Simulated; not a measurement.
Atomic hydrogen (H); electrons: 1s1. Method: Dirac Kohn-Sham, LDA (Slater exchange, Perdew-Wang correlation), spin-unpolarised, spherical densities, point nucleus; computed with the in-house radial solver.

Wanted: the number of electrons inside radius r (solid) and the radial density 4πr²ρ (dashed).

The count levels off at 1 electrons. Half of them lie within 1.47 bohr, 90 % within 3.02 bohr and 99 % within 4.89 bohr. The radial density has a single maximum, so no shell boundary shows.

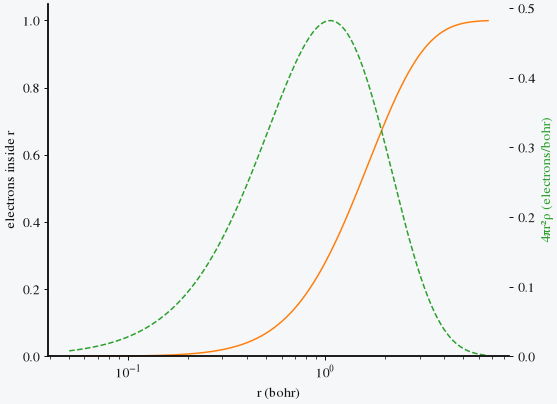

Timing: the run behind this took 0.03 s on one thread (processor not recorded).
